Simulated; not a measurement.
# Density of states of BP

BP in the cubic space group F4̄3m; a = 4.538 Å. Calculated with the PBEsol functional (a plane-wave cutoff of 420 eV and 10 × 10 × 10 k-points); the density of states was taken on 16 × 16 × 16 k-points. Zero is the top of the valence band.

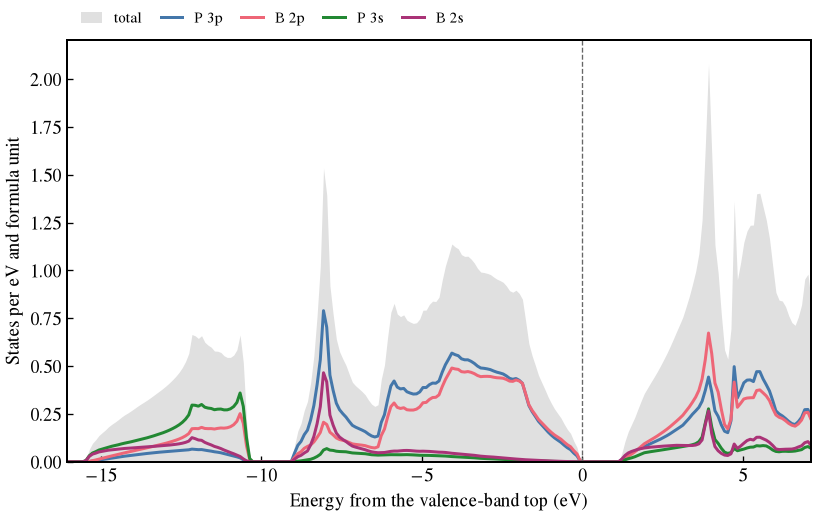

## Read from the plot

1. How wide is the gap?
2. Which shell makes up most of the top of the valence band?
3. Which shell gives the states between −15.5 and −10.4 eV, and how many electrons per formula unit do they hold?

## Answers

1. About 1.1 eV.
2. A mix of B 2p (52 %) and P 3p (44 %), counted over the uppermost 1 eV.
3. A mix of P 3s (45 %), B 2p (27 %) and B 2s (18 %); 2 electrons.

PBEsol as a rule gives too small a gap.

Measured cost: 3.8 s on 2 threads of Arm Neoverse V1, shared host (SCF, bands and DOS, PBEsol, BP, 2 atoms, k-mesh 10×10×10, cutoff 420 eV, dense mesh 16×16×16).
